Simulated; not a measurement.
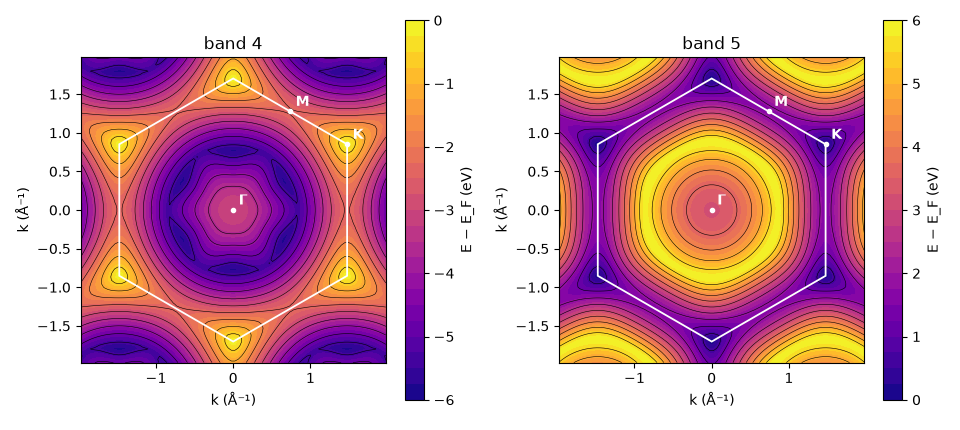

Two bands of a C monolayer (space group of the slab cell P-3m1) over the plane of the sheet: the highest mostly filled and the lowest mostly empty one.

These are results of DFT PBE, scalar-relativistic, plane waves, PAW; levels and slopes on a dense k mesh at the converged density, not measurements. No spin polarisation. Mesh 54×54×1, interpolated with the band slopes. Unrelaxed database geometry.

**Give both levels and their distance at the named points.**

```json
{"point": "Γ", "lower band (eV)": "−3.04", "upper band (eV)": "3.20", "distance (eV)": "6.24"}
{"point": "K", "lower band (eV)": "0.00", "upper band (eV)": "0.00", "distance (eV)": "0.00"}
{"point": "M", "lower band (eV)": "−2.38", "upper band (eV)": "1.68", "distance (eV)": "4.06"}
```

**Is there a gap?**

No gap shows on this mesh: the two bands touch at K, at the Fermi level, so the Fermi surface shrinks to points.

The run behind this (2 atoms in its input) needed 11 s of wall time on one thread of Arm Neoverse V1, with a peak memory of 0.34 GiB. The host was shared, and the program was a development build.
